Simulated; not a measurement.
## Electronic structure of Al (slab) in real space

Input

```
crystal:
  lattice:
    - [5.634373102, 0.0, 0.0]
    - [0.0, 5.634373102, 0.0]
    - [0.0, 0.0, 21.1039189491]
  atoms:
    - { symbol: Al, position: [0.25, 0.25, 0.1895382564] }
    - { symbol: Al, position: [0.25, 0.75, 0.1895382564] }
    - { symbol: Al, position: [0.75, 0.25, 0.1895382564] }
    - { symbol: Al, position: [0.75, 0.75, 0.1895382564] }
    - { symbol: Al, position: [0.0, 0.0, 0.2867506898] }
    - { symbol: Al, position: [0.0, 0.5, 0.2867506898] }
    - { symbol: Al, position: [0.5, 0.0, 0.2867506898] }
    - { symbol: Al, position: [0.5, 0.5, 0.2867506898] }
    - { symbol: Al, position: [0.25, 0.25, 0.3840006668] }
    - { symbol: Al, position: [0.25, 0.75, 0.3840006668] }
    - { symbol: Al, position: [0.75, 0.25, 0.3840006668] }
    - { symbol: Al, position: [0.75, 0.75, 0.3840006668] }
basis:
  ecutwfc: 420
kpoints:
  mp_grid: { grid: [5, 5, 1] }
hamiltonian:
  xc: lda
  pseudopotentials: { kind: paw, paw: { folder: soft_1 } }
scf:
  occupations: { method: gaussian, width: 0.1 }
output:
  forces: true
  eigenvalues: true
  write_density: true
  write_potential: true
  elf: true
  volumetric_format: npy
efield:
  axis: 3
  dipole_correction: true
  ramp_width: 0.04
```

Command:

```sh
dft run input.yaml --threads 1 --pin off --max-ram 3072MiB --backend cpu --events-out ev --progress --plain --runs-dir out
```

PAW files of the earlier set (soft_1).

Level of theory: DFT LDA, scalar-relativistic, plane waves, PAW.

In a PAW calculation such maps are meaningful between the atoms, not at the nuclei.

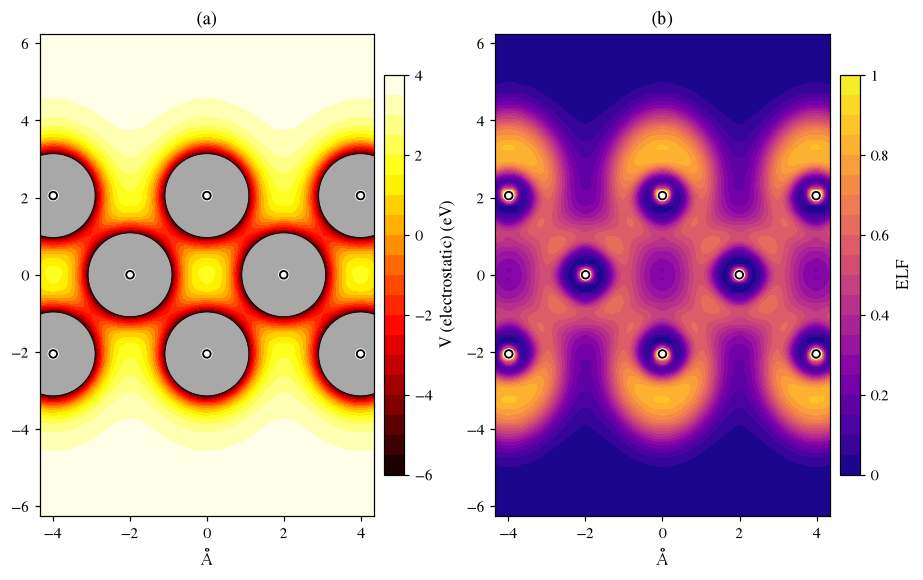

Figure 1. (a) electrostatic potential energy of an electron; (b) electron localisation function on the (110) plane of the calculation cell, a cut from vacuum to vacuum. Circles mark the nuclei in the plane (Al). Grey discs cover the atomic cores in the potential map.

Q: Read the bonding off the picture.

A: Atoms in the plane: Al. Al–Al (2.86 Å): the ELF peaks at about 0.65 between the atoms. Outside the cores the potential energy rises away from the atoms and is highest in the vacuum; its zero is arbitrary.

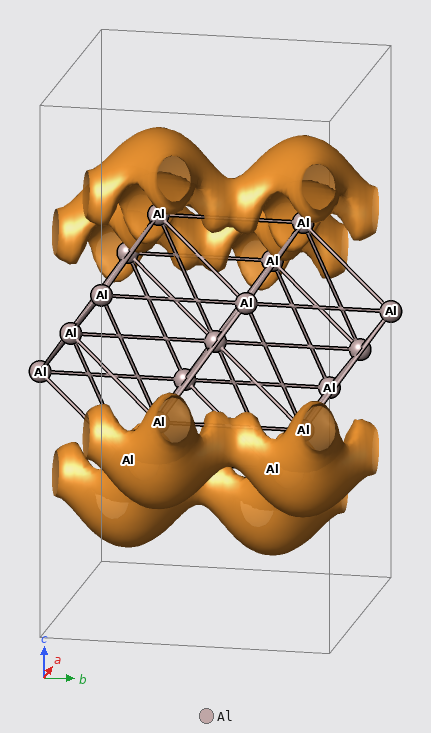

Figure 2. Isosurface of the electron localisation function at 0.7 (orange), seen at an oblique angle. Only the valence region is drawn (cores and ρ < 0.01 e/Å³ removed). Sticks mark near contacts.

Q: Identify the bonds, lone pairs and shells in this picture.

A: The ELF exceeds this value in sheets that run through the cell in two directions, counted in one cell of 12 atoms. Counts are for one cell; the picture repeats the cell along the surface. There are no localised bonds or lone pairs at this value.


Al–Al (2.82 Å): the ELF peaks at about 0.75 between the atoms.

Q: Does the calculation give a band gap?

A: It is gapless in this calculation (a metal or semimetal).

Timing: a run of the LDA single point behind this (12 atoms in its input) took 11 s (wall time) on one thread of Arm Neoverse V2, with a peak memory of 0.5 GiB. The host was shared, so the time is rough. The program was a development build.
